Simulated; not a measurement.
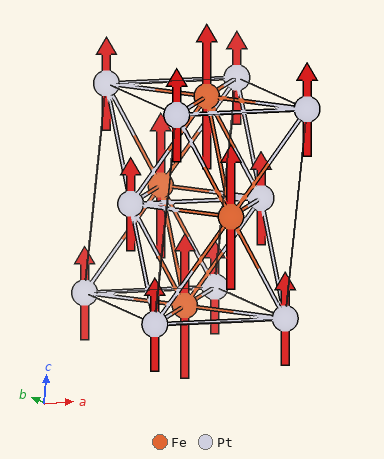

View slightly off an axis, drawn as a ball-and-stick model. The frame is the simulation cell; atoms at its boundary are shown with their periodic copies. Arrows are the site magnetic moments above 0.25 μB; longer means larger, and red and blue are up and down (without spin-orbit coupling the axis itself is arbitrary).

This is the state reached for FePt. Results below were computed with DFT PBE, scalar-relativistic, plane waves, PAW; the settings were 420 eV cutoff, 22×14×14 k-mesh, Gaussian smearing of 0.15 eV, collinear spins.

**Characterise the magnetic order.**

Ferromagnetic (within this cell). Site moments: 2 Fe +3.0 μB and 2 Pt +0.4 μB. The net spin moment of the whole cell is 6.6 μB.

Origin of the cell: a structure as deposited in the Crystallography Open Database. Earlier steps of the study, as a rule a relaxation of our own, may have changed the cell and positions, so they can lie some per cent off the listed ones. It was the input of a calculation with the program.

The PBE single point behind this (4 atoms in its input) took 4.1 min of wall time on 2 threads of Arm Neoverse N1, with a peak memory of 2.2 GiB. The host was shared, so the time is rough. The program was a development build.
